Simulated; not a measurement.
# Si3N4 (P6_3/m): Sr_Si, q = 0

Aim: the structure, spin and electronic states of Sr_Si in Si3N4 (P6_3/m) with charge 0. The model is a cell of 126 host atoms with 1 Si taken out and 1 Sr put in.

Program: an electronic-structure code. Level of theory: plane-wave PAW DFT, PBEsol; relaxation and single points of a defect supercell. Results are calculated unless marked as measured.

### 1. Set-up

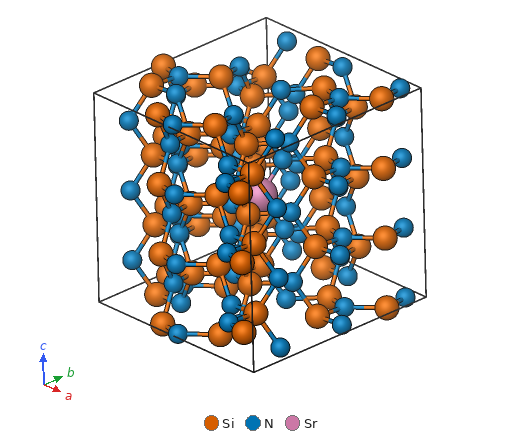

The cell as given, slightly off an axis (silicon orange, nitrogen blue, strontium pink). Some periodic images of atoms are drawn too.

The cell holds 126 atoms: 53 Si, 72 N and 1 Sr. Its edges and angles: a = 13.206 Å, b = 13.206 Å, c = 8.731 Å, α = 90.0°, β = 90.0°, γ = 120.0°. It derives from Si3N4 (space group P6_3/m). Nearest the centre at fractional (0.353, 0.473, 0.583): Sr44 at 0.00 Å, N62 at 1.73 Å, N113 at 1.74 Å, N71 at 1.74 Å, N67 at 1.74 Å, Si86 at 2.91 Å, Si2 at 2.91 Å, Si56 at 3.00 Å.

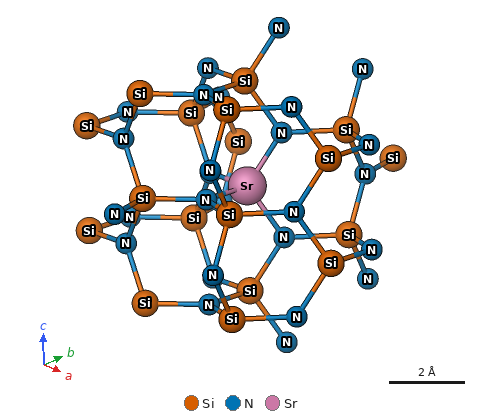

The atoms within 5 Å of the centre.

Known beforehand: the electronic dielectric constant, (4.29, 4.29, 4.37), and the static one, (8.29, 8.29, 8.25), from a response run on this crystal (DFPT, PBEsol) at that run's own cell.

The cell's shortest repeat is 8.7 Å.

The run is spin-polarised, with the moment locked to 2 μB.

### 2. Geometry, PBEsol

Random displacements of about 0.05 Å break the site symmetry at the start, so that the relaxation can reach a distorted minimum if there is one. Forces are taken at one point at (¼, ¼, ¼). The moment is locked at 2 μB to get this spin state; other moments, where tried, are runs of their own.

Contents of q0_M2.relax/input.yaml:

```yaml
crystal:
  lattice:
    - [11.43668588, 6.60297367, 0.0]
    - [-11.43668588, 6.60297367, 0.0]
    - [0.0, 0.0, 8.73076733]
  atoms:
    - { symbol: Si, position: [0.01950046, 0.80655545, 0.25] }
    - { symbol: Si, position: [0.3528338, 0.47322211, 0.25] }
    - { symbol: Si, position: [0.68616713, 0.13988878, 0.25] }
    - { symbol: Si, position: [0.21294502, 0.01950046, 0.08333333] }
    - { symbol: Si, position: [0.54627835, 0.68616713, 0.08333333] }
    - { symbol: Si, position: [0.87961168, 0.3528338, 0.08333333] }
    - { symbol: Si, position: [0.13988878, 0.45372165, 0.08333333] }
    - { symbol: Si, position: [0.47322211, 0.12038832, 0.08333333] }
    - { symbol: Si, position: [0.80655545, 0.78705498, 0.08333333] }
    - { symbol: Si, position: [0.19344455, 0.21294502, 0.25] }
    - { symbol: Si, position: [0.52677789, 0.87961168, 0.25] }
    - { symbol: Si, position: [0.86011122, 0.54627835, 0.25] }
    - { symbol: Si, position: [0.12038832, 0.6471662, 0.25] }
    - { symbol: Si, position: [0.45372165, 0.31383287, 0.25] }
    - { symbol: Si, position: [0.78705498, 0.98049954, 0.25] }
    - { symbol: Si, position: [0.31383287, 0.86011122, 0.08333333] }
    - { symbol: Si, position: [0.6471662, 0.52677789, 0.08333333] }
    - { symbol: Si, position: [0.98049954, 0.19344455, 0.08333333] }
    - { symbol: "N", position: [0.0, 0.66666667, 0.25] }
    - { symbol: "N", position: [0.33333333, 0.33333333, 0.25] }
    - { symbol: "N", position: [0.66666667, 0.0, 0.25] }
    - { symbol: "N", position: [0.0, 0.33333333, 0.08333333] }
    - { symbol: "N", position: [0.33333333, 0.0, 0.08333333] }
    - { symbol: "N", position: [0.66666667, 0.66666667, 0.08333333] }
    - { symbol: "N", position: [0.21345843, 0.45653274, 0.25] }
    - { symbol: "N", position: [0.54679176, 0.12319941, 0.25] }
    - { symbol: "N", position: [0.8801251, 0.78986608, 0.25] }
    - { symbol: "N", position: [0.09025902, 0.8801251, 0.08333333] }
    - { symbol: "N", position: [0.42359235, 0.54679176, 0.08333333] }
    - { symbol: "N", position: [0.75692569, 0.21345843, 0.08333333] }
    - { symbol: "N", position: [0.12319941, 0.57640765, 0.08333333] }
    - { symbol: "N", position: [0.45653274, 0.24307431, 0.08333333] }
    - { symbol: "N", position: [0.78986608, 0.90974098, 0.08333333] }
    - { symbol: "N", position: [0.21013392, 0.09025902, 0.25] }
    - { symbol: "N", position: [0.54346726, 0.75692569, 0.25] }
    - { symbol: "N", position: [0.87680059, 0.42359235, 0.25] }
    - { symbol: "N", position: [0.1198749, 0.21013392, 0.08333333] }
    - { symbol: "N", position: [0.45320824, 0.87680059, 0.08333333] }
    - { symbol: "N", position: [0.78654157, 0.54346726, 0.08333333] }
    - { symbol: "N", position: [0.24307431, 0.78654157, 0.25] }
    - { symbol: "N", position: [0.57640765, 0.45320824, 0.25] }
    - { symbol: "N", position: [0.90974098, 0.1198749, 0.25] }
    - { symbol: Si, position: [0.01950046, 0.80655545, 0.58333333] }
    - { symbol: Sr, position: [0.3528338, 0.47322211, 0.58333333] }
    - { symbol: Si, position: [0.68616713, 0.13988878, 0.58333333] }
    - { symbol: Si, position: [0.21294502, 0.01950046, 0.41666667] }
    - { symbol: Si, position: [0.54627835, 0.68616713, 0.41666667] }
    - { symbol: Si, position: [0.87961168, 0.3528338, 0.41666667] }
    - { symbol: Si, position: [0.13988878, 0.45372165, 0.41666667] }
    - { symbol: Si, position: [0.47322211, 0.12038832, 0.41666667] }
    - { symbol: Si, position: [0.80655545, 0.78705498, 0.41666667] }
    - { symbol: Si, position: [0.19344455, 0.21294502, 0.58333333] }
    - { symbol: Si, position: [0.52677789, 0.87961168, 0.58333333] }
    - { symbol: Si, position: [0.86011122, 0.54627835, 0.58333333] }
    - { symbol: Si, position: [0.12038832, 0.6471662, 0.58333333] }
    - { symbol: Si, position: [0.45372165, 0.31383287, 0.58333333] }
    - { symbol: Si, position: [0.78705498, 0.98049954, 0.58333333] }
    - { symbol: Si, position: [0.31383287, 0.86011122, 0.41666667] }
    - { symbol: Si, position: [0.6471662, 0.52677789, 0.41666667] }
    - { symbol: Si, position: [0.98049954, 0.19344455, 0.41666667] }
    - { symbol: "N", position: [0.0, 0.66666667, 0.58333333] }
    - { symbol: "N", position: [0.33333333, 0.33333333, 0.58333333] }
    - { symbol: "N", position: [0.66666667, 0.0, 0.58333333] }
    - { symbol: "N", position: [0.0, 0.33333333, 0.41666667] }
    - { symbol: "N", position: [0.33333333, 0.0, 0.41666667] }
    - { symbol: "N", position: [0.66666667, 0.66666667, 0.41666667] }
    - { symbol: "N", position: [0.21345843, 0.45653274, 0.58333333] }
    - { symbol: "N", position: [0.54679176, 0.12319941, 0.58333333] }
    - { symbol: "N", position: [0.8801251, 0.78986608, 0.58333333] }
    - { symbol: "N", position: [0.09025902, 0.8801251, 0.41666667] }
    - { symbol: "N", position: [0.42359235, 0.54679176, 0.41666667] }
    - { symbol: "N", position: [0.75692569, 0.21345843, 0.41666667] }
    - { symbol: "N", position: [0.12319941, 0.57640765, 0.41666667] }
    - { symbol: "N", position: [0.45653274, 0.24307431, 0.41666667] }
    - { symbol: "N", position: [0.78986608, 0.90974098, 0.41666667] }
    - { symbol: "N", position: [0.21013392, 0.09025902, 0.58333333] }
    - { symbol: "N", position: [0.54346726, 0.75692569, 0.58333333] }
    - { symbol: "N", position: [0.87680059, 0.42359235, 0.58333333] }
    - { symbol: "N", position: [0.1198749, 0.21013392, 0.41666667] }
    - { symbol: "N", position: [0.45320824, 0.87680059, 0.41666667] }
    - { symbol: "N", position: [0.78654157, 0.54346726, 0.41666667] }
    - { symbol: "N", position: [0.24307431, 0.78654157, 0.58333333] }
    - { symbol: "N", position: [0.57640765, 0.45320824, 0.58333333] }
    - { symbol: "N", position: [0.90974098, 0.1198749, 0.58333333] }
    - { symbol: Si, position: [0.01950046, 0.80655545, 0.91666667] }
    - { symbol: Si, position: [0.3528338, 0.47322211, 0.91666667] }
    - { symbol: Si, position: [0.68616713, 0.13988878, 0.91666667] }
    - { symbol: Si, position: [0.21294502, 0.01950046, 0.75] }
    - { symbol: Si, position: [0.54627835, 0.68616713, 0.75] }
    - { symbol: Si, position: [0.87961168, 0.3528338, 0.75] }
    - { symbol: Si, position: [0.13988878, 0.45372165, 0.75] }
    - { symbol: Si, position: [0.47322211, 0.12038832, 0.75] }
    - { symbol: Si, position: [0.80655545, 0.78705498, 0.75] }
    - { symbol: Si, position: [0.19344455, 0.21294502, 0.91666667] }
    - { symbol: Si, position: [0.52677789, 0.87961168, 0.91666667] }
    - { symbol: Si, position: [0.86011122, 0.54627835, 0.91666667] }
    - { symbol: Si, position: [0.12038832, 0.6471662, 0.91666667] }
    - { symbol: Si, position: [0.45372165, 0.31383287, 0.91666667] }
    - { symbol: Si, position: [0.78705498, 0.98049954, 0.91666667] }
    - { symbol: Si, position: [0.31383287, 0.86011122, 0.75] }
    - { symbol: Si, position: [0.6471662, 0.52677789, 0.75] }
    - { symbol: Si, position: [0.98049954, 0.19344455, 0.75] }
    - { symbol: "N", position: [0.0, 0.66666667, 0.91666667] }
    - { symbol: "N", position: [0.33333333, 0.33333333, 0.91666667] }
    - { symbol: "N", position: [0.66666667, 0.0, 0.91666667] }
    - { symbol: "N", position: [0.0, 0.33333333, 0.75] }
    - { symbol: "N", position: [0.33333333, 0.0, 0.75] }
    - { symbol: "N", position: [0.66666667, 0.66666667, 0.75] }
    - { symbol: "N", position: [0.21345843, 0.45653274, 0.91666667] }
    - { symbol: "N", position: [0.54679176, 0.12319941, 0.91666667] }
    - { symbol: "N", position: [0.8801251, 0.78986608, 0.91666667] }
    - { symbol: "N", position: [0.09025902, 0.8801251, 0.75] }
    - { symbol: "N", position: [0.42359235, 0.54679176, 0.75] }
    - { symbol: "N", position: [0.75692569, 0.21345843, 0.75] }
    - { symbol: "N", position: [0.12319941, 0.57640765, 0.75] }
    - { symbol: "N", position: [0.45653274, 0.24307431, 0.75] }
    - { symbol: "N", position: [0.78986608, 0.90974098, 0.75] }
    - { symbol: "N", position: [0.21013392, 0.09025902, 0.91666667] }
    - { symbol: "N", position: [0.54346726, 0.75692569, 0.91666667] }
    - { symbol: "N", position: [0.87680059, 0.42359235, 0.91666667] }
    - { symbol: "N", position: [0.1198749, 0.21013392, 0.75] }
    - { symbol: "N", position: [0.45320824, 0.87680059, 0.75] }
    - { symbol: "N", position: [0.78654157, 0.54346726, 0.75] }
    - { symbol: "N", position: [0.24307431, 0.78654157, 0.91666667] }
    - { symbol: "N", position: [0.57640765, 0.45320824, 0.91666667] }
    - { symbol: "N", position: [0.90974098, 0.1198749, 0.91666667] }
  host:
    repeats: [1, 1, 3]
    atoms:
      - { symbol: Si, position: [0.01950046, 0.80655545, 0.75] }
      - { symbol: Si, position: [0.3528338, 0.47322211, 0.75] }
      # ... 40 more atoms of the perfect host
basis:
  ecutwfc: 420
  xc_grid: 2
hamiltonian:
  xc: pbesol
  pseudopotentials: { kind: paw, paw: { folder: soft_1 }, xc_functional: pbe }
kpoints:
  mp_grid: { grid: [1, 1, 1], shift: [0.25, 0.25, 0.25] }
magnetization:
  spin_polarized: true
  initial_magnetization: 2
  spin_locking: { lock_magnetization: hard }
scf:
  occupations: { method: fixed }
  max_iter: 100
output:
  forces: true
  charged_corrections:
    epsilon: [4.29, 4.29, 4.37]
    static_epsilon: [8.29, 8.29, 8.25]
    defect_position: [0.352834, 0.473222, 0.583333]
relax:
  f_tol: 0.02
  max_steps: 80
  random_displacement: { amplitude: 0.05, seed: 3150 }
checkpoint:
  write: "../q0_M2.relax.run"
  compress: false
  write_wavefunctions: true
  write_every: 100000
```

The run is started by

```
$ dft run input.yaml --threads 4 --pin off --max-ram 15073MiB --backend cpu --events-out ev --progress --plain --runs-dir out
```

Numbers of over 12 decimals in the logs are rounded to 6 here.

The log of the run:

```text
[... repeated set-up lines and file paths are left out, and long positions are rounded to six places ...]
Engine: dft, aarch64-unknown-linux-gnu
Pseudopotentials: kind: paw
Pseudopotential: Si, paw, valence charge 4, recommended cutoff 420 eV (normal), soft_1/Si.paw
Pseudopotential: N, paw, valence charge 5, recommended cutoff 420 eV (normal), soft_1/N.paw
Pseudopotential: Sr, paw, valence charge 10, recommended cutoff 420 eV (normal), soft_1/Sr.paw
Functional definition: PBEsol
  exchange = pbesol_x
  correlation = pbesol_c
Crystal: 126 atoms, lattice volume = 1318.628 Å³
Basis set: ecut = 420 eV, 25805 PW (Γ), exchange–correlation on 180×180×120 points (8 copies of the dense FFT grid, shifted against one another)
Bands: 418, of which v1, the nominal top of the filled ones, is band 291 counted from 1 (290 counted from 0)
Symmetry: 1 space group operations
k-points: 1
Non-local potential: Si, projectors of the file, l = 0: 2, l = 1: 2, l = 2: 1
Non-local potential: N, projectors of the file, l = 0: 2, l = 1: 2, l = 2: 1
Non-local potential: Sr, projectors of the file, l = 0: 3, l = 1: 2, l = 2: 2
PAW form: soft (Blöchl's): semilocal exchange-correlation on the pseudo side does not see the compensation charge
PAW frozen core: Si, regenerated for the run's functional, and the local potential with it (the file was generated under x = pbe(κ = 0.804, μ = 0.219515), c = pbe(β = 0.066725))
PAW frozen core: N, regenerated for the run's functional, and the local potential with it (the file was generated under x = pbe(κ = 0.804, μ = 0.219515), c = pbe(β = 0.066725))
PAW frozen core: Sr, regenerated for the run's functional, and the local potential with it (the file was generated under x = pbe(κ = 0.804, μ = 0.219515), c = pbe(β = 0.066725))
PAW one-centre angular grid: Si, 110 points (default); XC on 64 Gauss nodes
PAW one-centre angular grid: N, 110 points (default); XC on 64 Gauss nodes
PAW one-centre angular grid: Sr, 110 points (default); XC on 64 Gauss nodes
Initial density: superposition of atomic densities (chi_scale 0.1, normalization cell, long waves kept (reshape's long-wave potential 0.41 eV rms))
Starting moments: Σ|m| = 2 μB on 126 of 126 sites
Initial wavefunctions: pseudopotential atomic-orbital guess
Functional: x = pbesol(κ = 0.804, μ = 0.123457), c = pbesol(β = 0.046)
SCF iter   1: F=—  HF=-63922.079968 eV  |F-HF|=—  |Δ(HF+E_count)|=         —  Δρ=7.58e-2 (↑7.58e-2 ↓7.48e-2)  dr2=3.69e2  dr2_m=1.36e-1  M=2.000 μB ∫|m|=2.017 μB  β_m=0.30  ethr=3.10e-3  ⟨swp⟩=7.0  Hψ=4040  notcnv=0  defer=248
preconditioner: auto → Resta (q_TF=auto, 2.381 Å⁻¹)  ε∞=3.6  [insulator: Δε(μ)=0.075 eV  Ē_g=15.312 eV  n_scr=282 (ndim 8)  ℏωp=24.6 eV  f_vac=0.008  ε∞_Penn≈3.6]
spin=Collinear: Resta preconditioning applied to the charge; magnetization (m = ρ↑ − ρ↓) channel mixes plain (no charge-response kernel on spin).
SCF iter   2: F=—  HF=-63836.413760 eV  |F-HF|=—  |Δ(HF+E_count)|=    8.57e1  Δρ=3.94e-2 (↑3.94e-2 ↓3.86e-2)  dr2=1.06e2  dr2_m=6.41e-2  M=2.000 μB ∫|m|=2.175 μB  β_m=0.45  ethr=3.10e-3  ⟨swp⟩=4.0  Hψ=1462  notcnv=0  defer=250
SCF iter   3: F=—  HF=-63812.479953 eV  |F-HF|=—  |Δ(HF+E_count)|=    2.39e1  Δρ=2.02e-2 (↑1.46e-2 ↓2.02e-2)  dr2=1.45e1  dr2_m=4.53e-1  M=2.000 μB ∫|m|=2.246 μB  β_m=0.53  ethr=3.10e-3  ⟨swp⟩=4.5  Hψ=1765  notcnv=0  defer=248
SCF iter   4: F=—  HF=-63810.111864 eV  |F-HF|=—  |Δ(HF+E_count)|=    2.37e0  Δρ=8.85e-3 (↑8.82e-3 ↓8.85e-3)  dr2=2.13e0  dr2_m=1.62e-1  M=2.000 μB ∫|m|=2.196 μB  β_m=0.65  ethr=2.49e-3  ⟨swp⟩=3.5  Hψ=1444  notcnv=0  defer=249
SCF iter   5: F=—  HF=-63809.987855 eV  |F-HF|=—  |Δ(HF+E_count)|=   1.24e-1  Δρ=3.08e-3 (↑2.34e-3 ↓3.08e-3)  dr2=4.17e-1  dr2_m=8.14e-3  M=2.000 μB ∫|m|=2.082 μB  β_m=0.64  ethr=3.66e-4  ⟨swp⟩=4.0  Hψ=1464  notcnv=0  defer=250
[...]
relax step  12: F+E_penalty+E_count = -63826.76661683 eV  Δ(F+E_penalty+E_count) = -6.194e-3 eV  max|allowed force component| = 1.244e-1 eV/Å  Δτ_max = 0.0426 Å  (13 SCF iters, accepted)
relax step  14: F+E_penalty+E_count = -63826.77323994 eV  Δ(F+E_penalty+E_count) = -6.623e-3 eV  max|allowed force component| = 3.426e-2 eV/Å  Δτ_max = 0.0252 Å  (10 SCF iters, accepted)
relax step  16: F+E_penalty+E_count = -63826.77371757 eV  Δ(F+E_penalty+E_count) = -1.978e-4 eV  max|allowed force component| = 1.398e-2 eV/Å  Δτ_max = 0.0024 Å  (8 SCF iters, accepted)
NSCF: frozen V_eff on 1 k-points
[...]
SCF converged after 8 iterations
Stability checked in part: among states of this total moment the steps that led to this state did not find it unstable. No probe was made; neither looks for a lower state of another moment (fixed_total_moment; see scf.lower_state_search)
Magnetization: 2.0000 μB (292.0000 up, 290.0000 down)
Absolute magnetization: 2.1523 μB (∫|ρ↑−ρ↓|, with the PAW one-centre terms)
Spin contamination: 0.0041 ħ² per cell (⟨S²⟩ above its minimum at these occupations)
Per-site moments (μB) at R_I (Å): [(0.000463275, 0.709005), (0.000230576, 0.680836), (9.169642590156797e-5, 0.707309), [... 123 left out ...]
Free energy (F): -63826.773718 eV
Harris-Foulkes:  -63826.773718 eV  (|F-HF|=1.11e-9)
Internal energy: -63826.773718 eV  (E = F + TS)
E sigma→0 (E₀):  -63826.773718 eV
Fermi energy:    8.110663 (↑ 8.107247, ↓ 8.110663) eV
--- Per-component energies (eV) ---
  E_band       = 468.285715
  E_kinetic    = 12174.034227
  E_local      = -18783.809230  (includes V_loc(G=0)·N_el)
  E_nonlocal   = 3896.496564
  E_hartree    = 6537.888854
  E_xc         = -7502.013911
  E_vxc        = -8252.113698  (∫ρ·V_xc dr)
  E_paw        = -37940.025164  (= ΣΔE_a)
  E_vpaw       = -1642.164692  (= ΣTr[D̂ρ^β])
  E_aug_tail   = 0.064917  (compensation charges beyond the density's cutoff)
  E_ewald      = -22213.240154
  E_core_change = 3.830180  (= ΣΔE_core)
  E_smearing   = -0.000000  (= −TS)
  E_closure    = 0.000000  (closes the sum)
  Σ components = -63826.773718   (vs F -63826.773718, Δ=0.00e0)
--- Forces (eV/Å), atoms counted from 1 ---
  atom   1  Si     0.00018056    -0.00090634     0.00134171
  atom   2  Si     0.00131385     0.00026249     0.00112662
  [... 41 atoms left out ...]
  atom  44  Sr    -0.00296712     0.00387249     0.00370116
  [... 2 atoms left out ...]
  atom  47  Si     0.00176223     0.00138632    -0.00336805
  [... 4 atoms left out ...]
  atom  52  Si    -0.00709812    -0.00565529     0.00342159
  [... 3 atoms left out ...]
  atom  56  Si     0.00214677     0.00663608     0.00201621
  [... 5 atoms left out ...]
  atom  62  N      0.00492417     0.00134038    -0.01398135
  [... 4 atoms left out ...]
  atom  67  N     -0.00153228    -0.00046232    -0.00061382
  [... 3 atoms left out ...]
  atom  71  N      0.00039891    -0.00290443     0.00529404
  [... 14 atoms left out ...]
  atom  86  Si    -0.00054236    -0.00573931     0.00306618
  [... 26 atoms left out ...]
  atom 113  N      0.00156665     0.00713870     0.00040121
  [... 13 atoms left out ...]
  max |Σ_I F_I| component: 4.97e-5 eV/Å
--- Band table (eV) ---
  k-point 0 ↑: bands = ["-23.4618", "-9.8406", "-9.6952", "-9.5380", [... 410 left out ...] "17.2508", "17.2853", "17.3148", "17.3321"]
  k-point 0 ↓: bands = ["-23.4190", "-9.8113", "-9.6764", "-9.5119", [... 410 left out ...] "17.2612", "17.2946", "17.3257", "17.3437"]
--- Relaxed structure (16 steps of the walk, 13 accepted, 0 SCFs on fresh bases) ---
  F+E_penalty+E_count = -63826.77371757 eV   max|allowed force component| = 1.398e-2 eV/Å
  atoms:
    - { symbol: Si, position: [0.017896, 0.804928, 0.246622] }
    - { symbol: Si, position: [0.355390, 0.481086, 0.245840] }
    [... 41 atoms left out ...]
    - { symbol: Sr, position: [0.351829, 0.442076, 0.579433] }
    [... 2 atoms left out ...]
    - { symbol: Si, position: [0.554111, 0.695533, 0.411403] }
    [... 4 atoms left out ...]
    - { symbol: Si, position: [0.177084, 0.187905, 0.583621] }
    [... 3 atoms left out ...]
    - { symbol: Si, position: [0.466187, 0.301561, 0.584011] }
    [... 5 atoms left out ...]
    - { symbol: N, position: [0.322796, 0.261431, 0.587954] }
    [... 4 atoms left out ...]
    - { symbol: N, position: [0.189573, 0.456647, 0.582644] }
    [... 3 atoms left out ...]
    - { symbol: N, position: [0.438124, 0.564860, 0.386831] }
    [... 14 atoms left out ...]
    - { symbol: Si, position: [0.355416, 0.480559, 0.917976] }
    [... 26 atoms left out ...]
    - { symbol: N, position: [0.437815, 0.562980, 0.775770] }
    [... 13 atoms left out ...]
```

The job ended after 23 min (4 threads of Arm Neoverse V1, shared host; peak memory 5.6 GiB; 1.5 h of CPU time).

(Continued in part 2 of 2.)

[Logs are printed without paths, hosts, clocks, repeated set-up lines and the standing remarks that a program may print on its own settings, such as how far it seeks lower states.]

[Hosts, paths, dates, database ids (printed as entryN), source tags and the programs' standing remarks are cut or masked in the printed files.]

[A defect's name tells the site on which it was built; relaxed atoms can leave that site.]

[For some hosts the program warned that the k-mesh of the response run may be too coarse for force constants and the static dielectric constant; such warnings are not shown here.]
